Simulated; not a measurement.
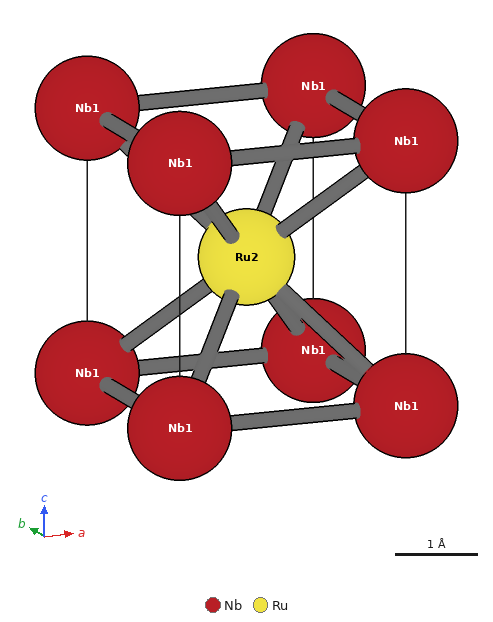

Fig. 1: The input geometry (ball-and-stick view of the cell of the calculation, seen slightly off an axis; atoms are numbered from 1 in the order of the input). An atom can appear more than once, as a periodic image. Near neighbours in the periodic cell (some may lie outside the picture): Nb has 4 Nb at 3.00 Å and 8 Ru at 2.70 Å; Ru has 8 Nb at 2.70 Å and 4 Ru at 3.00 Å.

## Geometry relaxation of NbRu (part 1 of 2)

- system: NbRu (2 atoms in the cell)
- method: DFT LDA, scalar-relativistic, plane waves, PAW, no spin polarisation

The structure derives from an entry of the Crystallography Open Database. It belongs to a series of runs on one base structure; here: relaxed at 10 GPa. Figures and captions count atoms from 1; the log counts them from 0 in places.

Output
```
Engine: dft, aarch64-unknown-linux-gnu
Pseudopotentials: kind: paw
Pseudopotential: Nb, paw, valence charge 13, recommended cutoff 420 eV (normal), Nb.paw
Pseudopotential: Ru, paw, valence charge 16, recommended cutoff 420 eV (normal), Ru.paw
Functional definition: SPW92
  exchange = slater_x
  correlation = pw_c
Crystal: 2 atoms, lattice volume = 30.076 Å³
Basis set: ecut = 420 eV, 587 PW (Γ)
Bands: 19, of which v1, the nominal top of the filled ones, is band 15 counted from 1 (14 counted from 0)
Symmetry: 16 space group operations
Space group: P4/mmm (ITA 123), of the structure as read, at distance tolerance 3.1e-5 Å
k-points: 252 of 2352
Non-local potential: Nb, projectors of the file, l = 0: 3, l = 1: 2, l = 2: 2, l = 3: 1
Non-local potential: Ru, projectors of the file, l = 0: 3, l = 1: 2, l = 2: 2, l = 3: 1
PAW form: soft (Blöchl's): semilocal exchange-correlation on the pseudo side does not see the compensation charge
PAW frozen core: Nb, regenerated for the run's functional, and the local potential with it (the file was generated under x = pbe(κ = 0.804, μ = 0.2195149727645171), c = pbe(β = 0.06672455060314922))
PAW frozen core: Ru, regenerated for the run's functional, and the local potential with it (the file was generated under x = pbe(κ = 0.804, μ = 0.2195149727645171), c = pbe(β = 0.06672455060314922))
PAW one-centre angular grid: Nb, 590 points (default); XC on 64 Gauss nodes
PAW one-centre angular grid: Ru, 590 points (default); XC on 64 Gauss nodes
Initial density: superposition of atomic densities (neutral atoms: chi_scale 0, normalization atom), corrected by the library's trained network
Initial wavefunctions: pseudopotential atomic-orbital guess
Functional: x = slater, c = lda
SCF iter   1: F=—  HF=-10201.296923 eV  |F-HF|=—  |Δ(HF+E_count)|=         —  Δρ=7.12e-3  dr2=4.26e-3  ethr=1.77e-3  ⟨swp⟩=5.0  Hψ=19696  notcnv=0
preconditioner: auto → none  [metal: Δε(μ)=0.007 eV  Ē_g=5.368 eV  σ=0.150 eV  W_gap=0.01  n_scr=6 (ndim 8)  ℏωp=24.4 eV  f_vac=0.000  D(μ)=2.12/eV (n_scr^D=26)  sad-step TF]
SCF iter   2: F=—  HF=-10201.297040 eV  |F-HF|=—  |Δ(HF+E_count)|=   1.17e-4  Δρ=3.81e-3  dr2=1.23e-3  ethr=1.47e-5  ⟨swp⟩=2.0  Hψ=9711  notcnv=0
SCF iter   3: F=—  HF=-10201.296759 eV  |F-HF|=—  |Δ(HF+E_count)|=   2.81e-4  Δρ=2.85e-4  dr2=2.80e-5  ethr=4.23e-6  ⟨swp⟩=2.2  Hψ=6841  notcnv=0
SCF iter   4: F=—  HF=-10201.296756 eV  |F-HF|=—  |Δ(HF+E_count)|=   2.86e-6  Δρ=7.33e-5  dr2=1.76e-6  ethr=9.64e-8  ⟨swp⟩=2.2  Hψ=8010  notcnv=0
iter 5 did not close the SCF: its close was put off for the readings that it lacked (scf_convergence_deferred on its scf_iter line)
SCF iter   5: F=-10201.296756 eV  HF=-10201.296756 eV  |F-HF|=3.29e-8  |Δ(HF+E_count)|=   3.49e-7  Δρ=1.20e-5  dr2=4.58e-8  ethr=6.06e-9  ⟨swp⟩=2.6  Hψ=8092  notcnv=0
SCF iter   6: F=-10201.296756 eV  HF=-10201.296756 eV  |F-HF|=8.53e-10  |Δ(HF+E_count)|=   1.52e-8  Δρ=3.61e-6  dr2=1.82e-9  ethr=1.58e-10  ⟨swp⟩=2.3  Hψ=16893  notcnv=0
SCF 1 converged in 6 iterations: F = -10201.296756 eV  dr2 = 1.82e-9
  greatest PAW one-centre occupation: 1.000 electrons in one spin orbital (limit 2), on the Ru atom at site 1 (counted from 0), in its partial waves of l = 0
relax step   1: F+E_penalty+E_count = -10201.29675600 eV  Δ(F+E_penalty+E_count) = +0.000e0 eV  max|allowed force component| = 2.820e-29 eV/Å  Δτ_max = 0.0000 Å  P = +2.998 GPa  Ω = 30.076 Å³  (6 SCF iters, dr2 threshold 1.00e-7 eV, accepted)
Crystal: 2 atoms, lattice volume = 28.035 Å³
Basis set: ecut = 420 eV, 543 PW (Γ)
Initial density: handed on by an earlier stage of this run
Initial wavefunctions: those handed on with the density
iter 1 solved again at ethr=2.42e-4 eV; its pass at ethr=3.10e-3 eV (dr2=7.01e-2 eV) is discarded
SCF iter   1: F=—  HF=-10201.131145 eV  |F-HF|=—  |Δ(HF+E_count)|=         —  Δρ=1.22e-2  dr2=7.00e-2  ethr=2.42e-4  ⟨swp⟩=1.0  Hψ=25093  notcnv=0
preconditioner: auto → none  [metal: Δε(μ)=0.005 eV  Ē_g=5.783 eV  σ=0.150 eV  W_gap=0.01  n_scr=6 (ndim 8)  ℏωp=25.3 eV  f_vac=0.000  D(μ)=2.05/eV (n_scr^D=26)]
SCF iter   2: F=—  HF=-10201.124276 eV  |F-HF|=—  |Δ(HF+E_count)|=   6.87e-3  Δρ=4.69e-3  dr2=1.06e-2  ethr=2.41e-4  ⟨swp⟩=1.0  Hψ=4788  notcnv=0
SCF iter   3: F=—  HF=-10201.122980 eV  |F-HF|=—  |Δ(HF+E_count)|=   1.30e-3  Δρ=7.32e-4  dr2=1.99e-4  ethr=3.65e-5  ⟨swp⟩=1.1  Hψ=4930  notcnv=0
SCF iter   4: F=—  HF=-10201.122950 eV  |F-HF|=—  |Δ(HF+E_count)|=   3.00e-5  Δρ=1.50e-4  dr2=3.17e-6  ethr=6.85e-7  ⟨swp⟩=2.1  Hψ=7791  notcnv=0
iter 5 did not close the SCF: its close was put off for the readings that it lacked (scf_convergence_deferred on its scf_iter line)
SCF iter   5: F=-10201.122950 eV  HF=-10201.122950 eV  |F-HF|=1.14e-8  |Δ(HF+E_count)|=   3.29e-7  Δρ=2.61e-5  dr2=7.50e-8  ethr=1.09e-8  ⟨swp⟩=2.1  Hψ=6761  notcnv=0
SCF iter   6: F=-10201.122950 eV  HF=-10201.122950 eV  |F-HF|=9.62e-10  |Δ(HF+E_count)|=   5.86e-9  Δρ=3.56e-6  dr2=2.10e-9  ethr=2.59e-10  ⟨swp⟩=2.4  Hψ=16433  notcnv=0
SCF 2 converged in 6 iterations: F = -10201.122950 eV  dr2 = 2.10e-9
relax step   2: F+E_penalty+E_count = -10201.12294968 eV  Δ(F+E_penalty+E_count) = +1.738e-1 eV  max|allowed force component| = 9.545e-29 eV/Å  Δτ_max = 0.0000 Å  P = +25.654 GPa  Ω = 28.035 Å³  energy of the carried Pulay correction = +3.168e-4 eV  (6 SCF iters, dr2 threshold 2.00e-7 eV, rejected (line search))
Crystal: 2 atoms, lattice volume = 29.415 Å³
Basis set: ecut = 420 eV, 559 PW (Γ)
iter 1 solved again at ethr=1.34e-4 eV; its pass at ethr=3.10e-3 eV (dr2=3.87e-2 eV) is discarded
SCF iter   1: F=—  HF=-10201.275694 eV  |F-HF|=—  |Δ(HF+E_count)|=         —  Δρ=8.67e-3  dr2=3.86e-2  ethr=1.34e-4  ⟨swp⟩=1.0  Hψ=24785  notcnv=0
preconditioner: auto → none  [metal: Δε(μ)=0.005 eV  Ē_g=5.528 eV  σ=0.150 eV  W_gap=0.01  n_scr=6 (ndim 8)  ℏωp=24.7 eV  f_vac=0.000  D(μ)=2.05/eV (n_scr^D=26)]
SCF iter   2: F=—  HF=-10201.272003 eV  |F-HF|=—  |Δ(HF+E_count)|=   3.69e-3  Δρ=3.30e-3  dr2=5.71e-3  ethr=1.33e-4  ⟨swp⟩=1.0  Hψ=4789  notcnv=0
SCF iter   3: F=—  HF=-10201.271332 eV  |F-HF|=—  |Δ(HF+E_count)|=   6.71e-4  Δρ=4.77e-4  dr2=8.39e-5  ethr=1.97e-5  ⟨swp⟩=1.2  Hψ=4907  notcnv=0
SCF iter   4: F=—  HF=-10201.271322 eV  |F-HF|=—  |Δ(HF+E_count)|=   1.04e-5  Δρ=1.03e-4  dr2=1.39e-6  ethr=2.89e-7  ⟨swp⟩=2.0  Hψ=8008  notcnv=0
SCF iter   5: F=—  HF=-10201.271321 eV  |F-HF|=—  |Δ(HF+E_count)|=   9.14e-7  Δρ=1.65e-5  dr2=2.75e-8  ethr=4.78e-9  ⟨swp⟩=2.2  Hψ=7256  notcnv=0
SCF iter   6: F=—  HF=-10201.271321 eV  |F-HF|=—  |Δ(HF+E_count)|=   5.73e-9  Δρ=2.32e-6  dr2=1.06e-9  ethr=9.49e-11  ⟨swp⟩=2.6  Hψ=8369  notcnv=0
SCF iter   7: F=—  HF=-10201.271321 eV  |F-HF|=—  |Δ(HF+E_count)|=  8.00e-11  Δρ=6.16e-7  dr2=6.53e-11  ethr=3.67e-12  ⟨swp⟩=2.2  Hψ=6992  notcnv=0
SCF iter   8: F=-10201.271321 eV  HF=-10201.271321 eV  |F-HF|=0.00e0  |Δ(HF+E_count)|=  1.09e-11  Δρ=1.26e-7  dr2=1.59e-12  ethr=1.00e-12  ⟨swp⟩=4.1  Hψ=21755  notcnv=0
the search or the solves at the SCF's close seem to have found levels that the self-consistency loop had missed (the run counts 1). By its estimate they hold under 1e-12 electrons; where the run keeps them, the occupations were computed again with them
SCF 3 converged in 8 iterations: F = -10201.271321 eV  dr2 = 1.59e-12
relax step   3: F+E_penalty+E_count = -10201.27132076 eV  Δ(F+E_penalty+E_count) = +2.544e-2 eV  max|allowed force component| = 1.972e-31 eV/Å  Δτ_max = 0.0000 Å  P = +9.493 GPa  Ω = 29.415 Å³  energy of the carried Pulay correction = +1.005e-4 eV  (8 SCF iters, accepted)
Crystal: 2 atoms, lattice volume = 29.364 Å³
iter 1 solved again at ethr=1.64e-7 eV; its pass at ethr=3.10e-3 eV (dr2=4.75e-5 eV) is discarded
SCF iter   1: F=—  HF=-10201.268266 eV  |F-HF|=—  |Δ(HF+E_count)|=         —  Δρ=3.12e-4  dr2=4.92e-5  ethr=1.64e-7  ⟨swp⟩=2.0  Hψ=21335  notcnv=0
preconditioner: auto → none  [metal: Δε(μ)=0.002 eV  Ē_g=5.510 eV  σ=0.150 eV  W_gap=0.00  n_scr=6 (ndim 8)  ℏωp=24.7 eV  f_vac=0.000  D(μ)=2.08/eV (n_scr^D=26)]
SCF iter   2: F=—  HF=-10201.268261 eV  |F-HF|=—  |Δ(HF+E_count)|=   4.53e-6  Δρ=1.17e-4  dr2=7.11e-6  ethr=1.64e-7  ⟨swp⟩=1.0  Hψ=4790  notcnv=0
iter 3 did not close the SCF: its close was put off for the readings that it lacked (scf_convergence_deferred on its scf_iter line)
SCF iter   3: F=-10201.268260 eV  HF=-10201.268261 eV  |F-HF|=1.15e-7  |Δ(HF+E_count)|=   8.18e-7  Δρ=1.81e-5  dr2=1.34e-7  ethr=2.45e-8  ⟨swp⟩=1.1  Hψ=4841  notcnv=0
iter 4 did not close the SCF: its close was put off for the readings that it lacked (scf_convergence_deferred on its scf_iter line)
SCF iter   4: F=-10201.268261 eV  HF=-10201.268261 eV  |F-HF|=9.13e-10  |Δ(HF+E_count)|=   1.17e-8  Δρ=3.78e-6  dr2=2.15e-9  ethr=4.61e-10  ⟨swp⟩=2.3  Hψ=5911  notcnv=0
iter 5 did not close the SCF: its close was put off for the readings that it lacked (scf_convergence_deferred on its scf_iter line)
SCF iter   5: F=-10201.268261 eV  HF=-10201.268261 eV  |F-HF|=3.64e-12  |Δ(HF+E_count)|=  1.78e-10  Δρ=6.64e-7  dr2=4.37e-11  ethr=7.41e-12  ⟨swp⟩=2.1  Hψ=8369  notcnv=0
SCF iter   6: F=-10201.268261 eV  HF=-10201.268261 eV  |F-HF|=0.00e0  |Δ(HF+E_count)|=  7.28e-12  Δρ=7.30e-8  dr2=1.10e-12  ethr=1.00e-12  ⟨swp⟩=1.0  Hψ=10586  notcnv=0
SCF 4 converged in 6 iterations: F = -10201.268261 eV  dr2 = 1.10e-12
relax step   4: F+E_penalty+E_count = -10201.26826052 eV  Δ(F+E_penalty+E_count) = +3.060e-3 eV  max|allowed force component| = 2.586e-28 eV/Å  Δτ_max = 0.0000 Å  P = +10.019 GPa  Ω = 29.364 Å³  energy of the carried Pulay correction = +1.082e-4 eV  (6 SCF iters, dr2 threshold 2.00e-7 eV, accepted)
Initial wavefunctions: pseudopotential atomic-orbital guess (no wavefunctions were taken with the density)
iter 1 solved again at ethr=3.89e-8 eV; its pass at ethr=3.10e-3 eV (dr2=1.13e-5 eV) is discarded
SCF iter   1: F=—  HF=-10201.268161 eV  |F-HF|=—  |Δ(HF+E_count)|=         —  Δρ=1.60e-5  dr2=6.04e-9  ethr=3.89e-8  ⟨swp⟩=3.0  Hψ=34246  notcnv=0
preconditioner: auto → none  [metal: Δε(μ)=0.006 eV  Ē_g=5.511 eV  σ=0.150 eV  W_gap=0.01  n_scr=6 (ndim 8)  ℏωp=24.7 eV  f_vac=0.000  D(μ)=2.08/eV (n_scr^D=26)]
SCF iter   2: F=—  HF=-10201.268161 eV  |F-HF|=—  |Δ(HF+E_count)|=   1.87e-7  Δρ=7.83e-6  dr2=1.43e-9  ethr=2.08e-11  ⟨swp⟩=2.1  Hψ=8553  notcnv=0
SCF iter   3: F=—  HF=-10201.268161 eV  |F-HF|=—  |Δ(HF+E_count)|=   3.10e-9  Δρ=3.93e-7  dr2=2.41e-11  ethr=4.94e-12  ⟨swp⟩=1.9  Hψ=8073  notcnv=0
iter 4 did not close the SCF: its close was put off for the readings that it lacked (scf_convergence_deferred on its scf_iter line)
SCF iter   4: F=-10201.268161 eV  HF=-10201.268161 eV  |F-HF|=1.82e-12  |Δ(HF+E_count)|=  7.28e-12  Δρ=1.11e-7  dr2=7.62e-13  ethr=1.00e-12  ⟨swp⟩=1.0  Hψ=4788  notcnv=0
iter 5 did not close the SCF: its close was put off for the readings that it lacked (scf_convergence_deferred on its scf_iter line)
SCF iter   5: F=-10201.268161 eV  HF=-10201.268161 eV  |F-HF|=1.82e-12  |Δ(HF+E_count)|=  1.82e-12  Δρ=3.24e-8  dr2=8.16e-14  ethr=1.00e-12  ⟨swp⟩=1.0  Hψ=4788  notcnv=0
iter 6 did not close the SCF: its close was put off for the readings that it lacked (scf_convergence_deferred on its scf_iter line)
SCF iter   6: F=-10201.268161 eV  HF=-10201.268161 eV  |F-HF|=0.00e0  |Δ(HF+E_count)|=    0.00e0  Δρ=4.04e-9  dr2=3.20e-15  ethr=1.00e-12  ⟨swp⟩=1.0  Hψ=4788  notcnv=0
iter 7 did not close the SCF: its close was put off for the readings that it lacked (scf_convergence_deferred on its scf_iter line)
SCF iter   7: F=-10201.268161 eV  HF=-10201.268161 eV  |F-HF|=5.46e-12  |Δ(HF+E_count)|=  1.82e-12  Δρ=7.98e-10  dr2=6.56e-17  ethr=1.00e-12  ⟨swp⟩=1.0  Hψ=4788  notcnv=0
SCF iter   8: F=-10201.268161 eV  HF=-10201.268161 eV  |F-HF|=1.82e-12  |Δ(HF+E_count)|=  7.28e-12  Δρ=3.38e-10  dr2=1.32e-17  ethr=1.00e-12  ⟨swp⟩=2.0  Hψ=11432  notcnv=0
SCF 5 converged in 8 iterations: F = -10201.268161 eV  dr2 = 1.32e-17
relax step   5: F+E_penalty+E_count = -10201.26816127 eV  Δ(F+E_penalty+E_count) = +9.925e-5 eV  max|allowed force component| = 2.715e-28 eV/Å  Δτ_max = 0.0000 Å  P = +10.016 GPa  Ω = 29.364 Å³  stress off target by 1.69e-2 GPa  SCF on the basis re-selected at this cell (its energy is not comparable with the rows above)  (8 SCF iters)
```

The LDA cell relaxation behind this (2 atoms in its input) took 44 s of wall time on one thread of Arm Neoverse V1, with a peak memory of 0.41 GiB. Command: `dft run input.yaml --threads 1 --pin off --max-ram 3072MiB --backend cpu --events-out ev --progress --plain --runs-dir out`. The host was shared, and the program was a development build.
